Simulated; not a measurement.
# V_O-V_Sr in SrO (Fm-3m), charge 0, part 2 of 2

Aim: the structure, spin and electronic states of V_O-V_Sr in SrO (Fm-3m) with charge 0. The model is a cell of 54 host atoms with 1 O and 1 Sr taken out.

Plane-wave PAW DFT, r2SCAN; relaxation and single points of a defect supercell.

So far: The structure; Relaxing the atoms, r2SCAN.

### 3. Single point

Level of this step: plane-wave PAW DFT, r2SCAN; single point of a neutral defect supercell on the structure relaxed with r2SCAN; PAW set soft_1.

The relaxed structure is kept and the sampling changed to a 2×2×2 shifted mesh. This run also reports how far each state near the gap is spread.

The sampling is now a 2×2×2 shifted mesh.

Input file q0.point/input.yaml:

```yaml
crystal:
  checkpoint: "../q0.relax.run"
  host: checkpoint
basis:
  ecutwfc: 500
  xc_grid: 2
hamiltonian:
  xc: r2scan
  pseudopotentials: { kind: paw, paw: { folder: soft_1 } }
kpoints:
  mp_grid: { grid: [2, 2, 2], shift: [0.5, 0.5, 0.5] }
scf:
  occupations: { method: fermi_dirac, width: 0.01 }
  max_iter: 80
output:
  forces: true
  eigenvalues: true
  charged_corrections:
    epsilon: 3.86
    static_epsilon: 21.43
    defect_position: [0.583333, 0.583333, 0.416667]
  eigenstates: { localisation: true }
  populations: true
  band_densities: [{ bands: [v1, v1] }, { bands: [c1, c1] }]
  write_density: true
  write_potential: true
  volumetric_format: npy
checkpoint:
  read: "../q0.relax.run"
  write: "../q0.point.run"
  compress: false
  write_wavefunctions: false
  write_every: 100000
```

Run with:

```bash
$ dft run input.yaml --threads 4 --pin off --max-ram 15073MiB --backend cpu --events-out ev --progress --plain --runs-dir out
```

Numbers of over 12 decimals in the logs are rounded to 6 here.

The program printed:

```text
[...]
crystal.checkpoint: the structure is that of <dir>, a `relax` run, at its step 5: its result, under r2scan at a charge of 0 e; 52 atoms read, 0 with a starting moment; crystal.structure_sha256 for this input is
[...]
Crystal: 52 atoms, lattice volume = 927.516 Å³
Basis set: ecut = 500 eV, 23505 PW (Γ), exchange–correlation on 160×160×160 points (8 copies of the dense FFT grid, shifted against one another)
Bands: 260, of which v1, the nominal top of the filled ones, is band 208 counted from 1 (207 counted from 0)
Symmetry: 1 space group operations
[...]
k-points: 4 of 8 (time reversal used)
[...]
SCF iter   7: F=-107300.460528 eV  HF=-107300.460528 eV  |F-HF|=2.97e-9  |Δ(HF+E_count)|=   2.53e-9  Δρ=6.74e-7  dr2=9.69e-9  dr2_τ=1.78e-10  ethr=2.40e-11  ⟨swp⟩=9.0  Hψ=6675  notcnv=0
SCF 1 converged in 7 iterations: F = -107300.460528 eV  dr2 = 9.69e-9
[...]
SCF converged after 7 iterations
Free energy (F): -107300.460528 eV
[...]
Internal energy: -107300.460528 eV  (E = F + TS)
E sigma→0 (E₀):  -107300.460528 eV
Fermi energy:    8.489295 eV
[...]
--- Forces (eV/Å), atoms counted from 1 ---
  atom   1  Sr    -0.00187169    -0.00142178     0.00396133
  atom   2  O     -0.00129756    -0.00201647     0.00409111
  [... 12 atoms left out ...]
  atom  15  Sr    -0.00306185     0.00223458     0.00241538
  [... 9 atoms left out ...]
  atom  25  Sr     0.00174389     0.00092888     0.00451934
  [... 4 atoms left out ...]
  atom  30  Sr    -0.00464303     0.00934062    -0.00258645
  [... 1 atom left out ...]
  atom  32  Sr    -0.01355158     0.00356913     0.00243690
  atom  33  O      0.00157481     0.00282251    -0.00084219
  [... 1 atom left out ...]
  atom  35  O     -0.00052678    -0.00143441     0.00021280
  [... 6 atoms left out ...]
  atom  42  Sr     0.00788007    -0.00439194    -0.00096617
  [... 1 atom left out ...]
  atom  44  Sr     0.00227697    -0.01191836     0.00235774
  atom  45  O      0.00197652     0.00140870    -0.00020129
  [... 1 atom left out ...]
  atom  47  O     -0.00058329     0.00022911     0.00086167
  [... 5 atoms left out ...]
  max |Σ_I F_I| component: 7.71e-3 eV/Å
--- Band table (eV) ---
[...]
[... further k-points left out ...]
--- Löwdin populations: 52 sites ---
  site symbol       q [e]
     0     Sr      8.3310
     1      O      7.3777
  [... 12 atoms left out ...]
    14     Sr      8.3285
  [... 9 atoms left out ...]
    24     Sr      8.3285
  [... 4 atoms left out ...]
    29     Sr      8.3176
  [... 1 atom left out ...]
    31     Sr      8.3176
    32      O      7.3826
  [... 1 atom left out ...]
    34      O      7.3827
  [... 6 atoms left out ...]
    41     Sr      8.3176
  [... 1 atom left out ...]
    43     Sr      8.3176
    44      O      7.3827
  [... 1 atom left out ...]
    46      O      7.3827
  [... 5 atoms left out ...]
  spilling = 0.018542 (of n_electrons = 416.000000)
--- Band densities, each state counted as filled ---
  window                                       electrons  max residual (eV)  cut levels
  bands: [v1, v1]                               2.000000             3.4e-9           0
  bands: [c1, c1]                               2.000000             3.8e-4           0
```

Elapsed: 2.3 min, on 4 threads of Arm Neoverse V2, shared host; peak memory 5.4 GiB; 8.7 min of CPU time.

Under r2SCAN at a 2×2×2 shifted mesh the largest force component on this structure is 0.02 eV/Å.

From eigenstates.tsv, first k-point; energies on the run's zero. The participation number counts the atoms that a state is spread over, of 52; bands count from 0.

```tsv
spin	band	energy (eV)	occupation	participation	largest share on	share
both	202	6.958	2.00	15.5	O33	0.15
both	203	6.990	2.00	24.1	O47	0.07
both	204	7.040	2.00	6.8	O29	0.35
both	205	7.089	2.00	10.0	O45	0.13
both	206	7.134	2.00	12.0	O33	0.11
both	207	7.249	2.00	8.4	O33	0.16
both	208	9.722	0.00	8.7	Sr48	0.17
both	209	11.424	0.00	39.5	Sr34	0.05
both	210	11.459	0.00	46.2	Sr1	0.03
both	211	11.483	0.00	45.9	Sr48	0.04
both	212	11.933	0.00	37.7	Sr48	0.08
```

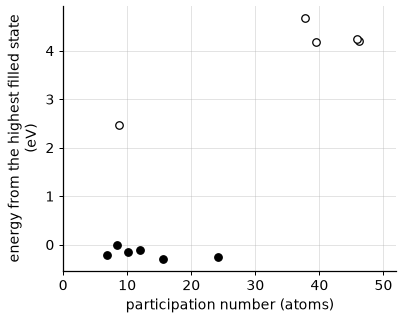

States next to the filling edge at the first k-point: energy against spread. Filled marks are occupied, open marks empty.

Under r2SCAN at the first k-point of a 2×2×2 shifted mesh, the highest filled state is spread over 8 of 52 atoms, and the lowest empty one, 2.47 eV above it, is spread over 9 of 52 atoms.

Valence electrons by atom (Löwdin), nearest atoms first, with the excess over far atoms of the same element, which can also hold differences between inequivalent host sites (the log counts sites from 0):

```tsv
atom	distance from the centre (Å)	electrons	excess
Sr30	3.03	8.318	-0.014
Sr42	3.04	8.318	-0.014
Sr32	3.04	8.318	-0.014
Sr44	3.04	8.318	-0.014
O33	3.05	7.383	0.009
O35	3.06	7.383	0.009
O45	3.06	7.383	0.009
O47	3.06	7.383	0.009
```

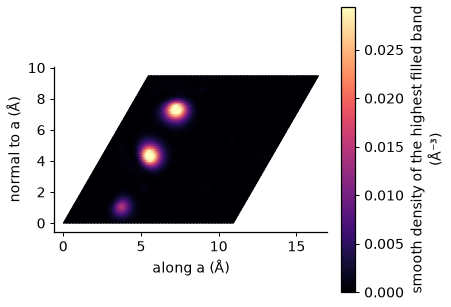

Smooth density of the highest filled band in the ac plane at fractional y = 0.583, through the centre.

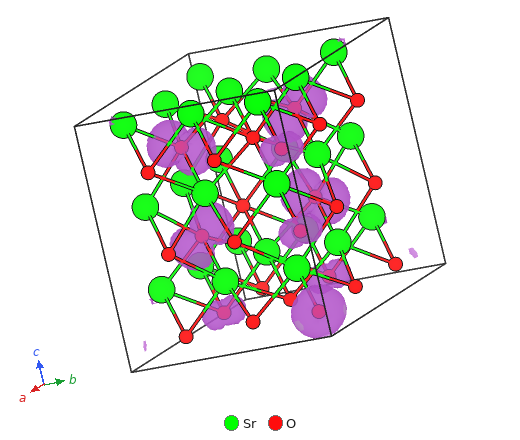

Surface of smooth density of the highest filled band = 0.018 Å⁻³, which holds about 70 % of the integral of its size.

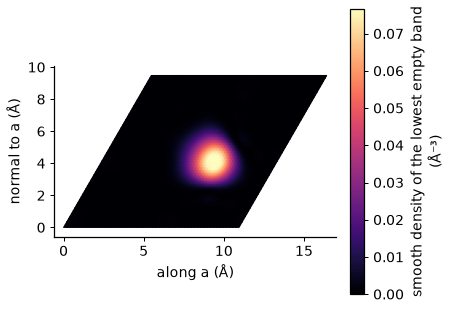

Smooth density of the lowest empty band in the ac plane at fractional y = 0.583, through the centre.

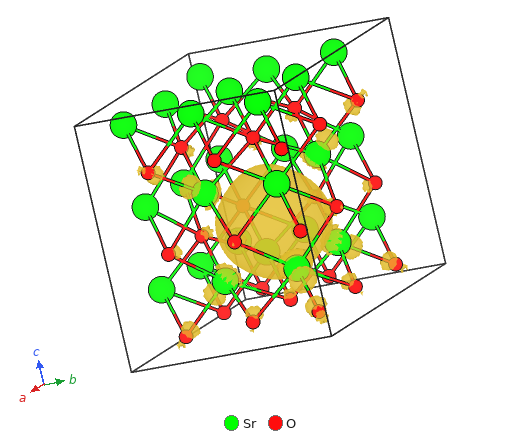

Surface of smooth density of the lowest empty band = 0.017 Å⁻³, which holds about 70 % of the integral of its size.

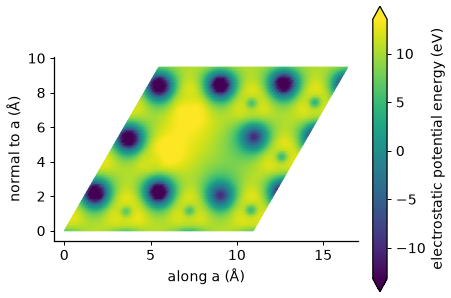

Electrostatic potential energy in the ac plane at fractional y = 0.583, through the centre. With pseudopotentials it is smooth inside the atoms' cores, unlike the true potential.

From the caveats of place-levels on the r2SCAN run of this state at a 2×2×2 shifted mesh, each cut to its opening words:

- charge 0: its alignment with the host at atomic sites is doubtful: the cell is too small to show whether the defect's potential has decayed: take a larger one
- charge 0: the far atoms show a dipole or second moment of the defect's charge, for which the correction takes or leaves out 4.82 eV: further moments aren't read, and the [...]

### 4. Results

```json
{
  "charge": "0",
  "total moment": "none, the run has no spin polarisation",
  "energy gained in the first finished relaxation of this state as set up": "2.65 eV, from the randomly displaced start",
  "largest displacement from the ideal sites": "0.22 Å",
  "atoms nearest to the centre": "Sr 3.03, Sr 3.04, Sr 3.04, Sr 3.04, O 3.05, O 3.06, O 3.06, O 3.06 Å",
  "highest filled state at the first k-point": "spread over 8 of 52 atoms",
  "lowest empty state at the first k-point": "2.47 eV above it, spread over 9 of 52 atoms"
}
```

What this shows: At charge 0 the cell relaxes by 2.65 eV from its start (a figure that depends in part on that start) in its first finished relaxation; after the last one (r2SCAN) atoms stand up to 0.22 Å from the ideal sites; at the first k-point the highest filled state is spread over 8 of 52 atoms and the lowest empty one lies 2.47 eV above it. place-levels (r2SCAN) holds charge 0 at 0 μB (lowest) and 2 μB (2.13 eV over the lowest), and puts (+1/0) at 0.09 eV and (0/−1) at 2.31 eV above the valence top, with a gap of 3.80 eV. The energy fell by 2.650 eV from the randomly displaced start; against the sites as typed, O29 ends farthest off, by 0.22 Å, once the mean shift is taken out. Keep in mind: r2SCAN makes the gap too small and tends to spread out bound carriers.

[Logs are printed without paths, hosts, clocks, repeated set-up lines and the standing remarks that a program may print on its own settings, such as how far it seeks lower states.]

[Hosts, paths, dates, database ids (printed as entryN), source tags and the programs' standing remarks are cut or masked in the printed files.]

[A defect's name tells the site on which it was built; relaxed atoms can leave that site.]

[For some hosts the program warned that the k-mesh of the response run may be too coarse for force constants and the static dielectric constant; such warnings are not shown here.]
